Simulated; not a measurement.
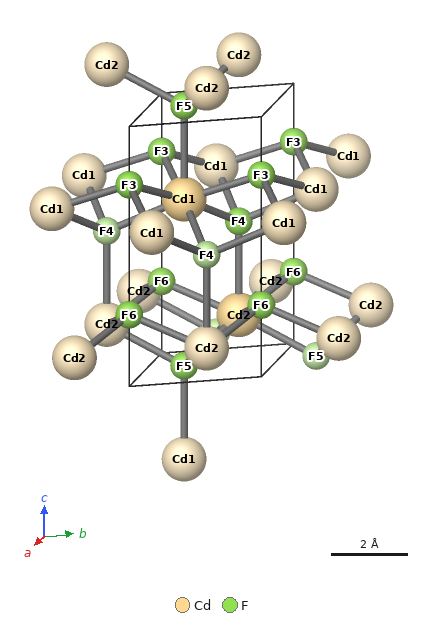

Figure 1. The structure of the first run (ball-and-stick view of the cell of the calculation, seen slightly off an axis; neighbours outside the cell are drawn fainter; atoms are numbered from 1 in the order of the input).

## CdF$_{2}$: one change and its effect

System: CdF$_{2}$ (P6₃mc, 6 atoms in the cell).
Method of the first run: DFT PBE+D3(BJ), scalar-relativistic, plane waves, PAW, no spin polarisation.

The structure was made by a generator, so it may or may not be a known phase. Text and figures count atoms from 1; the logs count them from 0 in places.

### Input file, the first run
```yaml
crystal:
  lattice:
    - [3.6609348849, 0.0, 0.0]
    - [-1.8304674424, 3.1704626119, 0.0]
    - [0.0, 0.0, 7.1332805811]
  atoms:
    - { symbol: Cd, position: [0.6666666667, 0.3333333333, 0.6652754381] }
    - { symbol: Cd, position: [0.3333333333, 0.6666666667, 0.1652754381] }
    - { symbol: F, position: [0.0, 0.0, 0.776113138] }
    - { symbol: F, position: [0.3333333333, 0.6666666667, 0.524840404] }
    - { symbol: F, position: [0.6666666667, 0.3333333333, 0.024840404] }
    - { symbol: F, position: [0.0, 0.0, 0.276113138] }
basis:
  ecutwfc: 420
kpoints:
  mp_grid: { grid: [6, 6, 4] }
hamiltonian:
  xc: pbe
  dispersion: d3bj
scf:
  occupations: { method: fixed }
output:
  forces: true
  stress: true
  eigenvalues: true
relax:
  adjacent_minimum: "off"
  f_tol: 0.001
  max_steps: 60
  cell: { stress_tol: 0.01 }
```

Command:
```bash
dft run input.yaml --threads 1 --pin off --max-ram 2560MiB --backend cpu --events-out ev --progress --plain --runs-dir out
```

Hardware: 1 thread of Intel Xeon @ 2.70GHz, 189 GiB of memory available, shared host.

### Output, shortened to warnings, some set-up lines, iterations and results (the first run)
```
Basis set: ecut = 420 eV, 1583 PW (Γ), exchange–correlation on 50×50×96 points (8 copies of the dense FFT grid, shifted against one another)
Symmetry: 12 space group operations
k-points: 21 of 144 (time reversal used)
Initial density: superposition of atomic densities (neutral atoms: chi_scale 0, normalization atom), corrected by the library's trained network
[...]
SCF iter   1: F=—  HF=-19744.907501 eV  |F-HF|=—  |Δ(HF+E_count)|=         —  Δρ=9.33e-4  dr2=5.79e-4  ethr=1.77e-3  ⟨swp⟩=4.1  Hψ=2648  notcnv=0  defer=105
SCF iter   2: F=—  HF=-19744.909664 eV  |F-HF|=—  |Δ(HF+E_count)|=   2.16e-3  Δρ=5.88e-4  dr2=2.57e-4  ethr=8.52e-7  ⟨swp⟩=2.8  Hψ=1947  notcnv=0  defer=105
SCF iter   3: F=—  HF=-19744.909901 eV  |F-HF|=—  |Δ(HF+E_count)|=   2.37e-4  Δρ=3.59e-4  dr2=8.18e-5  ethr=3.78e-7  ⟨swp⟩=2.0  Hψ=1363  notcnv=0  defer=105
SCF iter   4: F=—  HF=-19744.909858 eV  |F-HF|=—  |Δ(HF+E_count)|=   4.30e-5  Δρ=9.22e-5  dr2=6.98e-6  ethr=1.20e-7  ⟨swp⟩=2.0  Hψ=1247  notcnv=0  defer=105
SCF iter   5: F=—  HF=-19744.909864 eV  |F-HF|=—  |Δ(HF+E_count)|=   6.14e-6  Δρ=3.70e-5  dr2=1.01e-6  ethr=1.03e-8  ⟨swp⟩=2.0  Hψ=1258  notcnv=0  defer=105
[... 56 lines ...]
SCF iter   6: F=—  HF=-19744.909956 eV  |F-HF|=—  |Δ(HF+E_count)|=  1.09e-10  Δρ=2.90e-7  dr2=3.24e-11  ethr=1.00e-12  ⟨swp⟩=1.0  Hψ=817  notcnv=0  defer=102
SCF iter   7: F=—  HF=-19744.909956 eV  |F-HF|=—  |Δ(HF+E_count)|=  5.09e-11  Δρ=1.01e-7  dr2=3.38e-12  ethr=1.00e-12  ⟨swp⟩=1.0  Hψ=817  notcnv=0  defer=102
SCF iter   8: F=-19744.909956 eV  HF=-19744.909956 eV  |F-HF|=0.00e0  |Δ(HF+E_count)|=    0.00e0  Δρ=3.84e-8  dr2=4.46e-13  ethr=1.00e-12  ⟨swp⟩=9.3  Hψ=3882  notcnv=0
SCF 8 converged in 8 iterations: F = -19744.909956 eV  dr2 = 4.46e-13
relax step   8: F+E_penalty+E_count = -19744.90995554 eV  Δ(F+E_penalty+E_count) = +3.876e-5 eV  max|allowed force component| = 2.334e-4 eV/Å  Δτ_max = 0.0000 Å  P = -0.001 …
basis re-selected at this cell: Δ(F+E_penalty+E_count) = +3.876e-5 eV, ΔP = -0.001 GPa vs the last step (what re-selecting the basis moved, of the pressure what is left beyond the Pulay correction that the steps carried, after the strain that the cell walked since its last selection, with what the …
SCF converged after 8 iterations
Free energy (F): -19744.909956 eV
Harris-Foulkes:  -19744.909956 eV  (|F-HF|=0.00e0)
Internal energy: -19744.909956 eV  (E = F + TS)
E sigma→0 (E₀):  -19744.909956 eV
Fermi energy:    5.657443 eV
--- Per-component energies (eV) ---
  E_band       = -1017.259307
  E_kinetic    = 1834.758921
  E_local      = -8718.468518  (includes V_loc(G=0)·N_el)
  E_nonlocal   = 367.679830
  E_hartree    = 3851.050302
  E_xc         = -669.849628
  E_vxc        = -848.521716  (∫ρ·V_xc dr)
  E_paw        = -8974.971652  (= ΣΔE_a)
  E_vpaw       = -1354.816592  (= ΣTr[D̂ρ^β])
  E_aug_tail   = 0.008171  (compensation charges beyond the density's cutoff)
  E_ewald      = -7434.165445
  E_disp       = -0.951937  (pairwise vdW)
  E_smearing   = -0.000000  (= −TS)
  E_closure    = 0.000000  (closes the sum)
  Σ components = -19744.909956   (vs F -19744.909956, Δ=0.00e0)
--- Forces (eV/Å), atoms counted from 1 ---
  atom   1  Cd     0.00000000    -0.00000000     0.00017792
  atom   2  Cd    -0.00000000     0.00000000     0.00017792
  atom   3  F      0.00000000    -0.00000000     0.00006250
  atom   4  F     -0.00000000     0.00000000    -0.00022994
  atom   5  F      0.00000000    -0.00000000    -0.00022994
  atom   6  F     -0.00000000     0.00000000     0.00006250
  max |Σ_I F_I| component: 2.10e-5 eV/Å
--- Stress (GPa, compression-positive) ---
       -0.000500       0.000000      -0.000000
        0.000000      -0.000500       0.000000
       -0.000000       0.000000      -0.003289
  P = ⅓ Tr σ = -0.0014 GPa (-0.014 kbar)
--- Relaxed structure (6 steps of the walk, 6 accepted, 2 SCFs on fresh bases) ---
  F+E_penalty+E_count = -19744.90995554 eV   max|allowed force component| = 2.334e-4 eV/Å   (the final SCF, on the basis selected at the relaxed cell)
  cell:  # Å, volume = 82.7460 Å³
    - [3.6622279922552425, -2.8877666193918738e-11, -6.4539468092005045e-34]
    - [-1.8311139961026126, 3.1715824757579596, -1.2592299625358785e-33]
[...]
```

For the second run the input was changed thus:
```diff
-  mp_grid: { grid: [6, 6, 4] }
+  mp_grid: { grid: [2, 2, 1] }
```

Predict how the results change.

The free energy of the second run is 31.7 meV per atom higher, which measures how much it depends on this numerical setting. The gap on the mesh goes from 2.84 to 2.76 eV. The volume per atom goes from 13.79 to 13.73 Å³. The SCF takes 74 iterations over all geometry steps against 50. The irreducible k-points go from 21 to 2. On the same kind of shared host the second run took about 0.18 times as long.

### Output, shortened to warnings, some set-up lines, iterations and results (the second run)
```
Basis set: ecut = 420 eV, 1583 PW (Γ), exchange–correlation on 50×50×96 points (8 copies of the dense FFT grid, shifted against one another)
Symmetry: 12 space group operations
k-points: 2 of 4
Initial density: superposition of atomic densities (neutral atoms: chi_scale 0, normalization atom), corrected by the library's trained network
[...]
SCF iter   1: F=—  HF=-19744.709479 eV  |F-HF|=—  |Δ(HF+E_count)|=         —  Δρ=3.42e-3  dr2=6.62e-3  ethr=1.77e-3  ⟨swp⟩=4.0  Hψ=259  notcnv=0  defer=10
SCF iter   2: F=—  HF=-19744.709515 eV  |F-HF|=—  |Δ(HF+E_count)|=   3.62e-5  Δρ=1.42e-3  dr2=7.18e-4  ethr=9.74e-6  ⟨swp⟩=2.0  Hψ=153  notcnv=0  defer=10
SCF iter   3: F=—  HF=-19744.709692 eV  |F-HF|=—  |Δ(HF+E_count)|=   1.77e-4  Δρ=6.62e-4  dr2=2.81e-4  ethr=1.06e-6  ⟨swp⟩=2.5  Hψ=108  notcnv=0  defer=10
SCF iter   4: F=—  HF=-19744.709813 eV  |F-HF|=—  |Δ(HF+E_count)|=   1.20e-4  Δρ=1.20e-4  dr2=1.36e-5  ethr=4.14e-7  ⟨swp⟩=2.0  Hψ=120  notcnv=0  defer=10
SCF iter   5: F=—  HF=-19744.709741 eV  |F-HF|=—  |Δ(HF+E_count)|=   7.17e-5  Δρ=6.37e-5  dr2=2.14e-6  ethr=2.00e-8  ⟨swp⟩=2.0  Hψ=126  notcnv=0  defer=7
[... 88 lines ...]
SCF iter   5: F=—  HF=-19744.720028 eV  |F-HF|=—  |Δ(HF+E_count)|=   1.70e-9  Δρ=1.24e-7  dr2=8.38e-12  ethr=1.00e-12  ⟨swp⟩=2.0  Hψ=130  notcnv=0  defer=8
SCF iter   6: F=—  HF=-19744.720028 eV  |F-HF|=—  |Δ(HF+E_count)|=  7.28e-12  Δρ=9.52e-8  dr2=3.60e-12  ethr=1.00e-12  ⟨swp⟩=10.5  Hψ=400  notcnv=0
SCF iter   7: F=-19744.720028 eV  HF=-19744.720028 eV  |F-HF|=3.64e-12  |Δ(HF+E_count)|=  3.64e-12  Δρ=7.47e-8  dr2=1.72e-12  ethr=1.00e-12  ⟨swp⟩=4.5  Hψ=279  notcnv=0
SCF 12 converged in 7 iterations: F = -19744.720028 eV  dr2 = 1.72e-12
relax step  12: F+E_penalty+E_count = -19744.72002790 eV  Δ(F+E_penalty+E_count) = -8.040e-10 eV  max|allowed force component| = 3.411e-5 eV/Å  Δτ_max = 0.0000 Å  P = -0.002 …
basis re-selected at this cell: Δ(F+E_penalty+E_count) = -8.040e-10 eV, ΔP = -0.001 GPa vs the last step (what re-selecting the basis moved, of the pressure what is left beyond the Pulay correction that the steps carried, after the strain that the cell walked since its last selection, with what the …
SCF converged after 7 iterations
Free energy (F): -19744.720028 eV
Harris-Foulkes:  -19744.720028 eV  (|F-HF|=3.64e-12)
Internal energy: -19744.720028 eV  (E = F + TS)
E sigma→0 (E₀):  -19744.720028 eV
Fermi energy:    5.763088 eV
--- Per-component energies (eV) ---
  E_band       = -1011.288740
  E_kinetic    = 1835.104093
  E_local      = -8668.120029  (includes V_loc(G=0)·N_el)
  E_nonlocal   = 368.081889
  E_hartree    = 3828.622512
  E_xc         = -669.768455
  E_vxc        = -848.408544  (∫ρ·V_xc dr)
  E_paw        = -8975.280665  (= ΣΔE_a)
  E_vpaw       = -1355.199403  (= ΣTr[D̂ρ^β])
  E_aug_tail   = 0.008253  (compensation charges beyond the density's cutoff)
  E_ewald      = -7462.409885
  E_disp       = -0.957741  (pairwise vdW)
  E_smearing   = -0.000000  (= −TS)
  E_closure    = 0.000000  (closes the sum)
  Σ components = -19744.720028   (vs F -19744.720028, Δ=0.00e0)
--- Forces (eV/Å), atoms counted from 1 ---
  atom   1  Cd    -0.00000000     0.00000000    -0.00000026
  atom   2  Cd     0.00000000    -0.00000000    -0.00000026
  atom   3  F     -0.00000000     0.00000000    -0.00002648
  atom   4  F      0.00000000    -0.00000000     0.00003780
  atom   5  F     -0.00000000     0.00000000     0.00003780
  atom   6  F      0.00000000    -0.00000000    -0.00002648
  max |Σ_I F_I| component: 2.21e-5 eV/Å
--- Stress (GPa, compression-positive) ---
        0.001549      -0.000000       0.000000
        0.000000       0.001549       0.000000
        0.000000       0.000000      -0.008924
  P = ⅓ Tr σ = -0.0019 GPa (-0.019 kbar)
--- Relaxed structure (9 steps of the walk, 9 accepted, 3 SCFs on fresh bases) ---
  F+E_penalty+E_count = -19744.72002790 eV   max|allowed force component| = 3.411e-5 eV/Å   (the final SCF, on the basis selected at the relaxed cell)
  cell:  # Å, volume = 82.3758 Å³
    - [3.6967663361019656, -2.915001015221836e-11, 8.627730460525457e-34]
    - [-1.848383168025738, 3.2014935589339997, -3.4090728613341362e-34]
    - [1.6811012511358718e-33, 2.035708546297344e-34, 6.960255601010179]
[...]
```

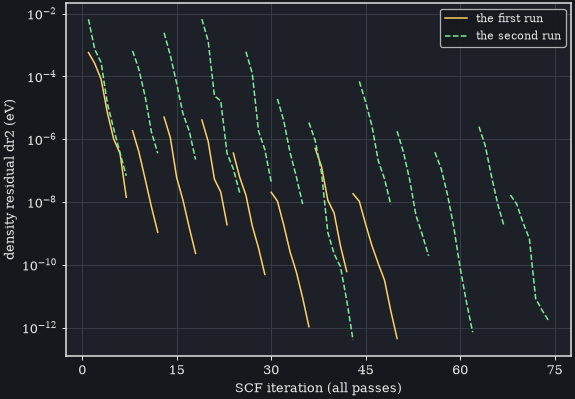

Figure 2. Convergence of the two runs: density residual dr2 against the SCF iteration. A break in a curve parts two SCF passes. The first run takes 50 iterations in all, and the second run takes 74.

### The two runs side by side

| quantity | the first run | the second run |
| --- | --- | --- |
| outcome | converged | converged |
| free energy per atom (eV) | −3290.8183 | −3290.7867 |
| gap on the mesh (eV) | 2.84 | 2.76 |
| pressure (GPa) | 0.00 | 0.00 |
| volume per atom (Å³) | 13.79 | 13.73 |
| largest force (eV/Å) | 0.000 | 0.000 |
| SCF iterations | 50 | 74 |
| irreducible k-points | 21 | 2 |
| wall time (shared host) | 52 s | 9.2 s |

For the second run: These settings are looser than, or depart from, a standard set-up, so the numbers are not reference values for this system.
